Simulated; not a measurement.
# C₂H₇ClSi₂: a spread of methods and bases

Aim: run C₂H₇ClSi₂ under a spread of inputs, and see what each costs and gives.

Computed with an electronic-structure code, Gaussian basis. Level: the settings change from run to run.

### 1 The geometry

An earlier PBE0-D4 in a triple-zeta def2 set relaxation fixed the geometry.

SMILES `C=C[SiH2][SiH2]Cl`, 12 atoms, charge 0, spin multiplicity 1.

Atoms are counted from 1 here; the program's logs count them from 0.

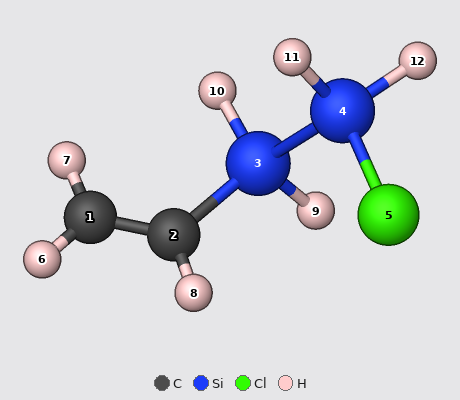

The geometry (carbon dark grey, silicon blue, chlorine green, hydrogen pink); atoms are numbered from 1 in the order of the file.

Geometry (Å):

```
atom    x (Å)    y (Å)    z (Å)
  C1  -0.9504   1.7551   1.2357
  C2  -0.7045   1.1482   0.0778
 Si3   0.8901   0.2691  -0.2953
 Si4   0.4684  -2.0152  -0.5935
 Cl5  -0.9775  -2.2003  -2.0629
  H6  -1.8989   2.2440   1.4396
  H7  -0.2121   1.7922   2.0318
  H8  -1.4850   1.1418  -0.6811
  H9   1.5117   0.7792  -1.5486
 H10   1.8394   0.4580   0.8372
 H11  -0.0669  -2.6517   0.6372
 H12   1.6627  -2.7758  -1.0438
```

### 2 wB97/aug-cc-pVDZ

Options: charge +1, multiplicity 2, atoms shaken by 0.15 Å.

Input file in.yaml:

```yaml
crystal:
  periodic: [false, false, false]
  atoms:
    - {symbol: C, position_ang: [-1.091872, 1.942519, 1.058498]}
    - {symbol: C, position_ang: [-0.866023, 0.986479, 0.205253]}
    - {symbol: Si, position_ang: [0.853642, 0.130398, -0.172835]}
    - {symbol: Si, position_ang: [0.465381, -2.158244, -0.678714]}
    - {symbol: Cl, position_ang: [-1.027993, -1.928005, -1.818679]}
    - {symbol: H, position_ang: [-2.008882, 2.085142, 1.222653]}
    - {symbol: H, position_ang: [-0.362255, 2.031600, 2.075924]}
    - {symbol: H, position_ang: [-1.408583, 1.197021, -0.720886]}
    - {symbol: H, position_ang: [1.349756, 0.820507, -1.617717]}
    - {symbol: H, position_ang: [1.676430, 0.519678, 0.827860]}
    - {symbol: H, position_ang: [-0.138602, -2.583158, 0.662539]}
    - {symbol: H, position_ang: [1.531173, -2.799590, -1.131154]}
basis:
  gaussian: {orbitals: aug-cc-pVDZ}
total_charge: 1
magnetization: {spin_polarized: true, initial_magnetization: 1}
hamiltonian: {xc: {name: wB97}}
output: {forces: true}
```

Run with:

```console
$ dft run in.yaml --threads 4 --pin off --events-out ev --progress --plain --max-ram 10444MiB
```

Standard output:

```text
Functional definition: wB97
  name "wB97"
  cite "Chai & Head-Gordon, J. Chem. Phys. 128, 084106 (2008) doi:10.1063/1.2834918"
  cite "Becke, J. Chem. Phys. 107, 8554 (1997) doi:10.1063/1.475007"
  parameter omega = 0.4/bohr
  parameter cx1 = 1.13116
  parameter cx2 = -2.74915
  parameter cx3 = 12.0900
  parameter cx4 = -5.71642
  parameter css1 = -2.55352
  parameter css2 = 11.8926
  parameter css3 = -26.9452
  parameter css4 = 17.0927
  parameter cos1 = 3.99051
  parameter cos2 = -17.0066
  parameter cos3 = 1.07292
  parameter cos4 = 8.88211
  # The coefficients of nought are those of the uniform gas.
  exchange = spin_sum(e_x_unif_sr(omega)*poly(b97_u_x, 1, cx1, cx2, cx3, cx4)) + exact_x_lr(omega)
  correlation = spin_sum(e_c_pw_same_spin*poly(b97_u_same, 1, css1, css2, css3, css4))
      + integral(e_c_pw_opposite_spin*poly(b97_u_opposite, 1, cos1, cos2, cos3, cos4))
1899 factors; their error is unknown
955 factors; integrals over basis functions are off by at most 1.9e-5 eV
mean field evaluation 1: about -30445.6363 eV, gradient 3.6e1 eV
mean field evaluation 2: about -30443.8702 eV, gradient 3.8e1 eV
mean field evaluation 4: about -30452.8829 eV, gradient 1.5e0 eV
mean field evaluation 8: about -30452.9352 eV, gradient 3.3e-1 eV
mean field evaluation 16: about -30452.8610 eV, gradient 9.2e-2 eV
mean field evaluation 32: about -30452.8733 eV, gradient 3.2e-2 eV
mean field -30452.87333689 eV, -1119.1224534317 hartree, gradient 5.6e-6 eV, S^2 0.764569; 4 other end points of the search recorded, 0 dependent functions left out
the calculation of the forces begins
reference -30452.87331312 eV, -1119.1224525582 hartree; 32, 31 occupied and 158, 159 virtual orbitals, 1899 factors
Total energy: -30452.87331312 eV, -1119.1224525582 hartree
Atom 0 at    -1.091872     1.942519     1.058498 Å, force     8.439896    -0.556677     6.024176 eV/Å
Atom 1 at    -0.866023     0.986479     0.205253 Å, force     2.568710    -1.265814    -4.623198 eV/Å
Atom 2 at     0.853642     0.130398    -0.172835 Å, force    -0.960100    -1.178637    -4.032183 eV/Å
Atom 3 at     0.465381    -2.158244    -0.678714 Å, force    -0.317855     2.010293     5.657767 eV/Å
Atom 4 at    -1.027993    -1.928005    -1.818679 Å, force    -3.934403     0.308628    -3.536768 eV/Å
Atom 5 at    -2.008882     2.085142     1.222653 Å, force    -8.431078     2.243373     1.675973 eV/Å
Atom 6 at    -0.362255     2.031600     2.075924 Å, force    -1.601960     0.825179    -3.072153 eV/Å
Atom 7 at    -1.408583     1.197021    -0.720886 Å, force    -0.425873    -0.523266    -0.607157 eV/Å
Atom 8 at     1.349756     0.820507    -1.617717 Å, force    -1.093549    -0.517372     1.835696 eV/Å
Atom 9 at     1.676430     0.519678     0.827860 Å, force     1.861233     1.015287     2.695794 eV/Å
Atom 10 at    -0.138602    -2.583158     0.662539 Å, force     0.581713    -0.231119    -0.513337 eV/Å
Atom 11 at     1.531173    -2.799590    -1.131154 Å, force     3.313266    -2.129876    -1.504611 eV/Å
Dipole moment:    -0.099716     1.176014     0.804213 e Å
```

Wall time 57 s (4 threads of Arm Neoverse V1, shared host); peak memory 1.4 GiB.

Largest force 10.384 eV/Å, ⟨S²⟩ 0.765.

### 3 CAM-B3LYP/6-31G

Input file in.yaml:

```yaml
crystal:
  periodic: [false, false, false]
  atoms:
    - {symbol: C, position_ang: [-0.950390, 1.755099, 1.235733]}
    - {symbol: C, position_ang: [-0.704451, 1.148151, 0.077754]}
    - {symbol: Si, position_ang: [0.890147, 0.269143, -0.295268]}
    - {symbol: Si, position_ang: [0.468393, -2.015188, -0.593542]}
    - {symbol: Cl, position_ang: [-0.977506, -2.200304, -2.062905]}
    - {symbol: H, position_ang: [-1.898941, 2.244033, 1.439615]}
    - {symbol: H, position_ang: [-0.212118, 1.792221, 2.031829]}
    - {symbol: H, position_ang: [-1.484967, 1.141823, -0.681129]}
    - {symbol: H, position_ang: [1.511695, 0.779239, -1.548638]}
    - {symbol: H, position_ang: [1.839441, 0.458045, 0.837170]}
    - {symbol: H, position_ang: [-0.066932, -2.651678, 0.637243]}
    - {symbol: H, position_ang: [1.662731, -2.775788, -1.043763]}
basis:
  gaussian: {orbitals: 6-31G}
hamiltonian: {xc: {name: CAM-B3LYP}}
output: {forces: true}
```

Launched as before.

Standard output:

```text
Functional definition: CAM-B3LYP
  name "CAM-B3LYP"
  cite "Yanai, Tew & Handy, Chem. Phys. Lett. 393, 51 (2004) doi:10.1016/j.cplett.2004.06.011"
  cite "Iikura, Tsuneda, Yanai & Hirao, J. Chem. Phys. 115, 3540 (2001) doi:10.1063/1.1383587"
  cite "Becke, Phys. Rev. A 38, 3098 (1988) doi:10.1103/PhysRevA.38.3098"
  cite "Lee, Yang & Parr, Phys. Rev. B 37, 785 (1988) doi:10.1103/PhysRevB.37.785"
  cite "Vosko, Wilk & Nusair, Can. J. Phys. 58, 1200 (1980) doi:10.1139/p80-159"
  parameter alpha = 0.19
  parameter beta = 0.46
  parameter omega = 0.33/bohr
  parameter ac = 0.81
  # Exact exchange under (alpha + beta erf(omega r))/r, Becke's under what is left of 1/r.
  exchange = (1 - alpha - beta)*b88_x + beta*b88_x_sr(omega) + alpha*exact_x + beta*exact_x_lr(omega)
  correlation = (1 - ac)*vwn5_c + ac*lyp_c
898 factors; integrals over basis functions are off by at most 2.4e-4 eV
389 factors; integrals over basis functions are off by at most 6.5e-6 eV
mean field evaluation 1: about -30458.4670 eV, gradient 3.1e1 eV
mean field evaluation 2: about -30459.2398 eV, gradient 2.6e1 eV
mean field evaluation 4: about -30461.0559 eV, gradient 1.4e0 eV
mean field evaluation 8: about -30461.2113 eV, gradient 4.7e-2 eV
mean field -30461.21126460 eV, -1119.4288666236 hartree, gradient 5.1e-5 eV, S^2 0.000000; 0 other end points of the search recorded, 0 dependent functions left out
the calculation of the forces begins
reference -30461.21140012 eV, -1119.4288716038 hartree; 32, 32 occupied and 39, 39 virtual orbitals, 898 factors
Total energy: -30461.21140012 eV, -1119.4288716038 hartree
Atom 0 at    -0.950390     1.755099     1.235733 Å, force    -0.069870     0.190031     0.309881 eV/Å
Atom 1 at    -0.704451     1.148151     0.077754 Å, force    -0.455834     0.099654    -0.142768 eV/Å
Atom 2 at     0.890147     0.269143    -0.295268 Å, force     0.309563    -0.205225    -0.162444 eV/Å
Atom 3 at     0.468393    -2.015188    -0.593542 Å, force     1.503101     0.278966     1.500208 eV/Å
Atom 4 at    -0.977506    -2.200304    -2.062905 Å, force    -1.616010    -0.258263    -1.646478 eV/Å
Atom 5 at    -1.898941     2.244033     1.439615 Å, force     0.010654     0.018648     0.030614 eV/Å
Atom 6 at    -0.212118     1.792221     2.031829 Å, force    -0.026700     0.028930     0.057778 eV/Å
Atom 7 at    -1.484967     1.141823    -0.681129 Å, force     0.037202    -0.021101    -0.043450 eV/Å
Atom 8 at     1.511695     0.779239    -1.548638 Å, force     0.103396     0.054528    -0.140529 eV/Å
Atom 9 at     1.839441     0.458045     0.837170 Å, force     0.117009     0.005037     0.133390 eV/Å
Atom 10 at    -0.066932    -2.651678     0.637243 Å, force    -0.060252    -0.088570     0.152587 eV/Å
Atom 11 at     1.662731    -2.775788    -1.043763 Å, force     0.147741    -0.102635    -0.048789 eV/Å
Dipole moment:     0.252520     0.247695     0.445162 e Å
```

Run time: 1.6 s. Hardware: 4 threads of Arm Neoverse V1, shared host.

Largest force 2.321 eV/Å, dipole 2.73 D.

### 4 PBE0-DH/def2-mTZVPP

Options: density fitting with cc-pVTZ-jkfit, a point charge of 2.00 e beside it.

Edit in.yaml of step 3 so:

```diff
@@ -16,4 +16,3 @@
 basis:
-  gaussian: {orbitals: 6-31G}
-hamiltonian: {xc: {name: CAM-B3LYP}}
-output: {forces: true}
+  gaussian: {orbitals: def2-mTZVPP, fitting: {mean_field: cc-pVTZ-jkfit}, point_charges: [{charge: 2.00, position_ang: [5.577, -0.203, 0.127]}]}
+hamiltonian: {xc: {name: PBE0-DH}}
```

Same command.

Standard output:

```text
Functional definition: PBE0-DH
  name "PBE0-DH"
  cite "Brémond & Adamo, J. Chem. Phys. 135, 024106 (2011) doi:10.1063/1.3604569"
  cite "Perdew, Burke & Ernzerhof, Phys. Rev. Lett. 77, 3865 (1996) doi:10.1103/PhysRevLett.77.3865"
  parameter a = 1/2
  parameter c = 1/8
  exchange = (1 - a)*pbe_x + a*exact_x
  correlation = (1 - c)*pbe_c + c*(mp2_os + mp2_ss)
731 factors; integrals over basis functions are off by at most 2.7e-1 eV
mean field evaluation 1: about -30447.1006 eV, gradient 3.5e1 eV
mean field evaluation 2: about -30447.0987 eV, gradient 3.5e1 eV
mean field evaluation 4: about -30450.0117 eV, gradient 3.1e0 eV
mean field evaluation 8: about -30450.0396 eV, gradient 5.9e-2 eV
mean field evaluation 16: about -30450.0396 eV, gradient 3.6e-6 eV
mean field -30450.03959225 eV, -1119.0183152370 hartree, gradient 1.9e-6 eV, S^2 0.000000; 0 other end points of the search recorded, 0 dependent functions left out
17 core orbitals not correlated: weight in the atoms' cores, before any rotation towards them, 1.000 or more for the frozen orbitals, at most 0.000 for the correlated occupied ones
reference -30450.03961641 eV, -1119.0183161248 hartree; 15, 15 occupied and 122, 122 virtual orbitals, 731 factors
second order -21.94199417 eV of doubles, -0.00000000 eV of singles
Total energy: -30452.78236568 eV, -1119.1191103015 hartree
```

Run time: 2.2 s. Hardware: 4 threads of Arm Neoverse V1, shared host.

### 5 B3LYP/def2-mTZVPP

Options: atoms shaken by 0.08 Å, D4 dispersion, high accuracy.

Input file in.yaml:

```yaml
crystal:
  periodic: [false, false, false]
  atoms:
    - {symbol: C, position_ang: [-0.979622, 1.770671, 1.233626]}
    - {symbol: C, position_ang: [-0.733541, 1.156227, 0.076298]}
    - {symbol: Si, position_ang: [0.838486, 0.155113, -0.376998]}
    - {symbol: Si, position_ang: [0.394801, -2.080607, -0.600828]}
    - {symbol: Cl, position_ang: [-0.934837, -2.171841, -1.987323]}
    - {symbol: H, position_ang: [-2.000101, 2.347440, 1.470355]}
    - {symbol: H, position_ang: [-0.226378, 1.871050, 1.972915]}
    - {symbol: H, position_ang: [-1.396862, 1.170403, -0.648773]}
    - {symbol: H, position_ang: [1.564560, 0.723961, -1.506545]}
    - {symbol: H, position_ang: [1.949589, 0.304069, 0.963498]}
    - {symbol: H, position_ang: [0.042227, -2.618949, 0.604171]}
    - {symbol: H, position_ang: [1.732493, -2.663483, -1.038740]}
basis:
  gaussian: {orbitals: def2-mTZVPP}
hamiltonian: {xc: {name: B3LYP}, dispersion: d4}
accuracy: high
output: {forces: true}
```

Same command.

Standard output:

```text
Functional definition: B3LYP
  name "B3LYP"
  cite "Stephens, Devlin, Chabalowski & Frisch, J. Phys. Chem. 98, 11623 (1994) doi:10.1021/j100096a001"
  cite "Becke, Phys. Rev. A 38, 3098 (1988) doi:10.1103/PhysRevA.38.3098"
  cite "Lee, Yang & Parr, Phys. Rev. B 37, 785 (1988) doi:10.1103/PhysRevB.37.785"
  cite "Vosko, Wilk & Nusair, Can. J. Phys. 58, 1200 (1980) doi:10.1139/p80-159"
  parameter a0 = 0.2
  parameter ax = 0.72
  parameter ac = 0.81
  exchange = (1 - a0 - ax)*slater_x + ax*b88_x + a0*exact_x
  correlation = (1 - ac)*vwn_rpa_c + ac*lyp_c
3202 factors; integrals over basis functions are off by at most 1.7e-8 eV
mean field evaluation 1: about -30461.0073 eV, gradient 5.3e1 eV
mean field evaluation 2: about -30455.0993 eV, gradient 6.8e1 eV
mean field evaluation 4: about -30467.8411 eV, gradient 5.1e0 eV
mean field evaluation 8: about -30468.1020 eV, gradient 7.4e-1 eV
mean field evaluation 16: about -30468.1038 eV, gradient 1.8e-4 eV
mean field -30468.10381216 eV, -1119.6821630745 hartree, gradient 4.5e-8 eV, S^2 0.000000; 0 other end points of the search recorded, 0 dependent functions left out
the calculation of the forces begins
reference -30468.10386315 eV, -1119.6821649481 hartree; 32, 32 occupied and 122, 122 virtual orbitals, 3202 factors
Total energy: -30468.61899328 eV, -1119.7010956314 hartree
Atom 0 at    -0.979622     1.770671     1.233626 Å, force    -2.383671     1.337188    -0.315371 eV/Å
Atom 1 at    -0.733541     1.156227     0.076298 Å, force     3.614909    -0.355884     3.056309 eV/Å
Atom 2 at     0.838486     0.155113    -0.376998 Å, force     1.179253     1.206397     3.117045 eV/Å
Atom 3 at     0.394801    -2.080607    -0.600828 Å, force     4.217193     1.238785     0.103821 eV/Å
Atom 4 at    -0.934837    -2.171841    -1.987323 Å, force    -2.793546    -0.641300    -2.735326 eV/Å
Atom 5 at    -2.000101     2.347440     1.470355 Å, force     2.292245    -1.376164    -0.673517 eV/Å
Atom 6 at    -0.226378     1.871050     1.972915 Å, force     0.495551    -0.115317     0.834675 eV/Å
Atom 7 at    -1.396862     1.170403    -0.648773 Å, force    -3.578283     0.056843    -3.389235 eV/Å
Atom 8 at     1.564560     0.723961    -1.506545 Å, force     0.063371     0.118250    -0.500455 eV/Å
Atom 9 at     1.949589     0.304069     0.963498 Å, force    -1.492895    -0.198934    -1.764095 eV/Å
Atom 10 at     0.042227    -2.618949     0.604171 Å, force    -0.913086    -1.217373     2.161887 eV/Å
Atom 11 at     1.732493    -2.663483    -1.038740 Å, force    -0.701042    -0.052490     0.104263 eV/Å
Dipole moment:    -0.108560    -0.033981     0.036678 e Å
```

Run time: 8 s. Hardware: 4 threads of Arm Neoverse V1, shared host; peak memory 0.79 GiB.

Largest force 4.929 eV/Å, dipole 0.57 D.

### 6 wB97X/aug-cc-pVTZ

This run has charge -1, multiplicity 2, density fitting with def2-universal-jkfit, finite nuclei.

Input file in.yaml:

```yaml
crystal:
  periodic: [false, false, false]
  atoms:
    - {symbol: C, position_ang: [-0.950390, 1.755099, 1.235733]}
    - {symbol: C, position_ang: [-0.704451, 1.148151, 0.077754]}
    - {symbol: Si, position_ang: [0.890147, 0.269143, -0.295268]}
    - {symbol: Si, position_ang: [0.468393, -2.015188, -0.593542]}
    - {symbol: Cl, position_ang: [-0.977506, -2.200304, -2.062905]}
    - {symbol: H, position_ang: [-1.898941, 2.244033, 1.439615]}
    - {symbol: H, position_ang: [-0.212118, 1.792221, 2.031829]}
    - {symbol: H, position_ang: [-1.484967, 1.141823, -0.681129]}
    - {symbol: H, position_ang: [1.511695, 0.779239, -1.548638]}
    - {symbol: H, position_ang: [1.839441, 0.458045, 0.837170]}
    - {symbol: H, position_ang: [-0.066932, -2.651678, 0.637243]}
    - {symbol: H, position_ang: [1.662731, -2.775788, -1.043763]}
basis:
  gaussian: {orbitals: aug-cc-pVTZ, fitting: {mean_field: def2-universal-jkfit}, nuclear_model: gaussian}
total_charge: -1
magnetization: {spin_polarized: true, initial_magnetization: 1}
hamiltonian: {xc: {name: wB97X}}
output: {forces: true}
```

The command is unchanged.

Standard output:

```text
Functional definition: wB97X
  name "wB97X"
  cite "Chai & Head-Gordon, J. Chem. Phys. 128, 084106 (2008) doi:10.1063/1.2834918"
  cite "Becke, J. Chem. Phys. 107, 8554 (1997) doi:10.1063/1.475007"
  parameter omega = 0.3/bohr
  parameter cx = 0.157706
  parameter cx1 = 0.726479
  parameter cx2 = 1.04760
  parameter cx3 = -5.70635
  parameter cx4 = 13.2794
  parameter css1 = -4.33879
  parameter css2 = 18.2308
  parameter css3 = -31.7430
  parameter css4 = 17.2901
  parameter cos1 = 2.37031
  parameter cos2 = -11.3995
  parameter cos3 = 6.58405
  parameter cos4 = -3.78132
  # The coefficients of nought are those of the uniform gas.
  exchange = spin_sum(e_x_unif_sr(omega)*poly(b97_u_x, 1 - cx, cx1, cx2, cx3, cx4)) + cx*exact_x_sr(omega)
      + exact_x_lr(omega)
  correlation = spin_sum(e_c_pw_same_spin*poly(b97_u_same, 1, css1, css2, css3, css4))
      + integral(e_c_pw_opposite_spin*poly(b97_u_opposite, 1, cos1, cos2, cos3, cos4))
660 factors; integrals over basis functions are off by at most 1.1e0 eV
660 factors; integrals over basis functions are off by at most 3.2e-4 eV
mean field evaluation 1: about -30460.8302 eV, gradient 3.3e1 eV
mean field evaluation 2: about -30456.6121 eV, gradient 4.1e1 eV
mean field evaluation 4: about -30466.7527 eV, gradient 1.8e0 eV
mean field evaluation 8: about -30466.8125 eV, gradient 3.4e-1 eV
mean field evaluation 16: about -30466.9239 eV, gradient 3.7e0 eV
mean field evaluation 32: about -30467.1956 eV, gradient 2.8e-5 eV
mean field -30467.19563074 eV, -1119.6487880229 hartree, gradient 1.2e-5 eV, S^2 0.750228; 6 other end points of the search recorded, 0 dependent functions left out
the calculation of the forces begins
reference -30467.19561965 eV, -1119.6487876152 hartree; 33, 32 occupied and 370, 371 virtual orbitals, 660 factors
Total energy: -30467.19561965 eV, -1119.6487876152 hartree
Atom 0 at    -0.950390     1.755099     1.235733 Å, force     0.206600    -0.082791    -0.154904 eV/Å
Atom 1 at    -0.704451     1.148151     0.077754 Å, force    -0.205138    -0.059923    -0.025988 eV/Å
Atom 2 at     0.890147     0.269143    -0.295268 Å, force     0.075933     0.204458     0.238543 eV/Å
Atom 3 at     0.468393    -2.015188    -0.593542 Å, force     0.317199     0.216335     0.382722 eV/Å
Atom 4 at    -0.977506    -2.200304    -2.062905 Å, force    -0.250712    -0.121488    -0.284234 eV/Å
Atom 5 at    -1.898941     2.244033     1.439615 Å, force     0.059116    -0.022613    -0.019754 eV/Å
Atom 6 at    -0.212118     1.792221     2.031829 Å, force    -0.104998     0.078315     0.141653 eV/Å
Atom 7 at    -1.484967     1.141823    -0.681129 Å, force     0.005680     0.036846     0.029388 eV/Å
Atom 8 at     1.511695     0.779239    -1.548638 Å, force    -0.002475    -0.056066    -0.055737 eV/Å
Atom 9 at     1.839441     0.458045     0.837170 Å, force    -0.040494    -0.087543    -0.125452 eV/Å
Atom 10 at    -0.066932    -2.651678     0.637243 Å, force    -0.008558    -0.048886    -0.091813 eV/Å
Atom 11 at     1.662731    -2.775788    -1.043763 Å, force    -0.052154    -0.056645    -0.034423 eV/Å
Dipole moment:    -1.165367    -2.548502    -4.000938 e Å
```

Run time: 3.5 min. Hardware: 4 threads of Arm Neoverse V1, shared host; peak memory 2.5 GiB.

Largest force 0.542 eV/Å, ⟨S²⟩ 0.750.

### 7 LC-wPBE/6-31++G**

Set apart from the defaults: charge -1, multiplicity 2.

Edit in.yaml of step 6 so:

```diff
@@ -16,6 +16,6 @@
 basis:
-  gaussian: {orbitals: aug-cc-pVTZ, fitting: {mean_field: def2-universal-jkfit}, nuclear_model: gaussian}
+  gaussian: {orbitals: "6-31++G**"}
 total_charge: -1
 magnetization: {spin_polarized: true, initial_magnetization: 1}
-hamiltonian: {xc: {name: wB97X}}
+hamiltonian: {xc: {name: LC-wPBE}}
 output: {forces: true}
```

Same command.

Standard output:

```text
Functional definition: LC-wPBE
  name "LC-wPBE"
  cite "Vydrov & Scuseria, J. Chem. Phys. 125, 234109 (2006) doi:10.1063/1.2409292"
  cite "Heyd & Scuseria, J. Chem. Phys. 120, 7274 (2004) doi:10.1063/1.1668634"
  cite "Ernzerhof & Perdew, J. Chem. Phys. 109, 3313 (1998) doi:10.1063/1.476928"
  cite "Perdew, Burke & Ernzerhof, Phys. Rev. Lett. 77, 3865 (1996) doi:10.1103/PhysRevLett.77.3865"
  parent pbe
  parameter omega = 0.4/bohr
  exchange = pbe_x_sr(omega) + exact_x_lr(omega)
  correlation = pbe_c
1526 factors; their error is unknown
545 factors; integrals over basis functions are off by at most 2.8e-5 eV
mean field evaluation 1: about -30448.8426 eV, gradient 3.1e1 eV
mean field evaluation 2: about -30447.1557 eV, gradient 3.5e1 eV
mean field evaluation 4: about -30454.6018 eV, gradient 1.0e0 eV
mean field evaluation 8: about -30454.6407 eV, gradient 1.2e-1 eV
mean field evaluation 16: about -30454.5732 eV, gradient 2.5e-2 eV
mean field evaluation 32: about -30454.5737 eV, gradient 5.9e-4 eV
mean field evaluation 64: about -30454.6091 eV, gradient 9.1e-2 eV
mean field evaluation 96: about -30454.3637 eV, gradient 2.3e0 eV
mean field -30454.61001637 eV, -1119.1862752254 hartree, gradient 3.5e-6 eV, S^2 0.753172; 12 other end points of the search recorded, 0 dependent functions left out
the calculation of the forces begins
reference -30454.61001638 eV, -1119.1862752259 hartree; 33, 32 occupied and 116, 117 virtual orbitals, 1526 factors
Total energy: -30454.61001638 eV, -1119.1862752259 hartree
Atom 0 at    -0.950390     1.755099     1.235733 Å, force    -0.156126     0.155105     0.251614 eV/Å
Atom 1 at    -0.704451     1.148151     0.077754 Å, force     0.075381     0.421247    -0.265660 eV/Å
Atom 2 at     0.890147     0.269143    -0.295268 Å, force     0.290533    -1.593035     0.082491 eV/Å
Atom 3 at     0.468393    -2.015188    -0.593542 Å, force     1.852595     0.708526     1.810664 eV/Å
Atom 4 at    -0.977506    -2.200304    -2.062905 Å, force    -1.548589    -0.346753    -1.655698 eV/Å
Atom 5 at    -1.898941     2.244033     1.439615 Å, force    -0.124750    -0.009781     0.082181 eV/Å
Atom 6 at    -0.212118     1.792221     2.031829 Å, force     0.074270     0.001073     0.044500 eV/Å
Atom 7 at    -1.484967     1.141823    -0.681129 Å, force    -0.069536    -0.030793    -0.031855 eV/Å
Atom 8 at     1.511695     0.779239    -1.548638 Å, force     0.020877     0.206953    -0.032708 eV/Å
Atom 9 at     1.839441     0.458045     0.837170 Å, force    -0.120763     0.587914     0.038352 eV/Å
Atom 10 at    -0.066932    -2.651678     0.637243 Å, force    -0.100470    -0.001649     0.004121 eV/Å
Atom 11 at     1.662731    -2.775788    -1.043763 Å, force    -0.193423    -0.098808    -0.328002 eV/Å
Dipole moment:    -0.464113     0.964522     0.024548 e Å
```

Run time: 28 s. Hardware: 4 threads of Arm Neoverse V1, shared host.

Largest force 2.686 eV/Å, ⟨S²⟩ 0.753.

(Part 1 of 2 ends here.)
